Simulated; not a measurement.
# WS2: the cost of one run

Program: an electronic-structure code. Level of theory: DFT PBE, scalar-relativistic, plane waves, PAW. These are calculated values, not measurements.

The COD entry's cell or inner coordinates are ideal or old and differ from later refinements, so a difference from it is no clean test against experiment.

## 1. The system as given

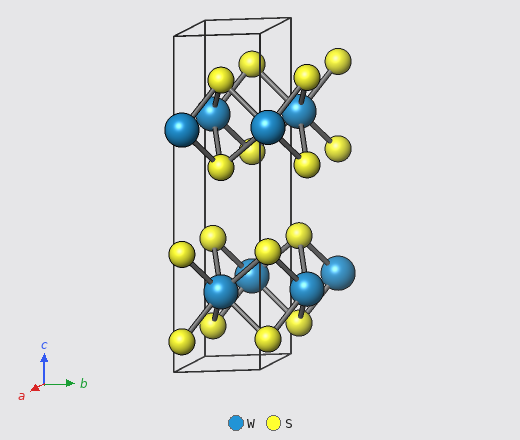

Start, viewed slightly off an axis; tungsten blue, sulfur yellow. 2×2×1 cells are drawn.

As a file:

```
CELL_PARAMETERS angstrom
3.18000 0.00000 0.00000
-1.59000 2.75396 0.00000
0.00000 0.00000 12.50000
ATOMIC_POSITIONS crystal
W 0.33333 0.66667 0.25000
W 0.66667 0.33333 0.75000
S 0.33333 0.66667 0.62000
S 0.66667 0.33333 0.12000
S 0.33333 0.66667 0.88000
S 0.66667 0.33333 0.38000
```

The structure comes from the Crystallography Open Database.

## 2. A random distortion, cell strained

What differs from the listed cell: strain xx, yy, zz, yz, xz, xy = +5.2, +1.2, +6.2, -1.1, -0.8, -0.7 %; atoms moved by 0.03 Å root mean square, at most 0.04 Å.

input.yaml

```yaml
crystal:
  lattice:
    - [3.3457094428, -0.0221009976, -0.0260441972]
    - [-1.6919947468, 2.7977004998, -0.0174091648]
    - [-0.102375, -0.138125, 13.27025]
  atoms:
    - { symbol: W, position: [0.3352969585, 0.6605373122, 0.2490648] }
    - { symbol: W, position: [0.6620040311, 0.3337690694, 0.7502448] }
    - { symbol: S, position: [0.3246238679, 0.6542917615, 0.6213856] }
    - { symbol: S, position: [0.6749262201, 0.3408461499, 0.1221064] }
    - { symbol: S, position: [0.3293775309, 0.6707299058, 0.8782072] }
    - { symbol: S, position: [0.673769576, 0.3398221701, 0.3789912] }
basis:
  ecutwfc: 420
kpoints:
  mp_grid: { grid: [12, 12, 4] }
hamiltonian:
  xc: pbe
scf:
  occupations: { method: gaussian, width: 0.02 }
output:
  forces: true
  stress: true
  eigenvalues: true
```

Q: Estimate wall time and peak memory on 1 thread of an x86-64 CPU, shared host.

About 55 s, with a peak of 1 GiB.
